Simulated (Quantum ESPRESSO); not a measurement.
# MgS: infrared lines

MgS (space group F4̄3m, No. 216), a = 5.596 Å. The modes were computed with LDA in Quantum ESPRESSO (a plane-wave cutoff of 1252 eV and 8 × 8 × 8 k-points), at the computed lattice constants. Each line is drawn with a width of 8 cm⁻¹, chosen for the plot; the lines are those of transverse modes, and the longitudinal ones of polar modes lie higher.

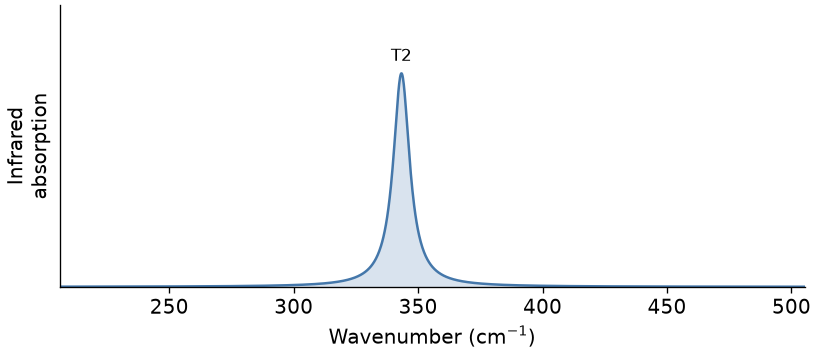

With two atoms in the primitive cell there are 3 optical modes. The two transverse ones lie at 343.3 cm⁻¹; the longitudinal one is lifted by its electric field.

MgS normally takes another structure (Fm3̄m).

Wall times in the study that this comes from, which may hold more runs than are used here (LDA, MgS, 2 atoms, k-mesh 8×8×8, cutoff 92 Ry), on shared hosts:

| program | run | hardware | wall time |
| --- | --- | --- | --- |
| Quantum ESPRESSO's pw.x | SCF | 4 MPI ranks of Arm Neoverse V1 | 7.6 s |
| Quantum ESPRESSO's ph.x | phonons by linear response | 4 MPI ranks of Arm Neoverse V1 | 2.3 min |
| Quantum ESPRESSO's dynmat.x | zone-centre modes, IR and Raman | 1 thread of Arm Neoverse V1 | 0.47 s |

Each time is that of one step. Some steps read the files of earlier runs, which need not all be listed here.

[This study's Quantum ESPRESSO runs used version 7.5.]
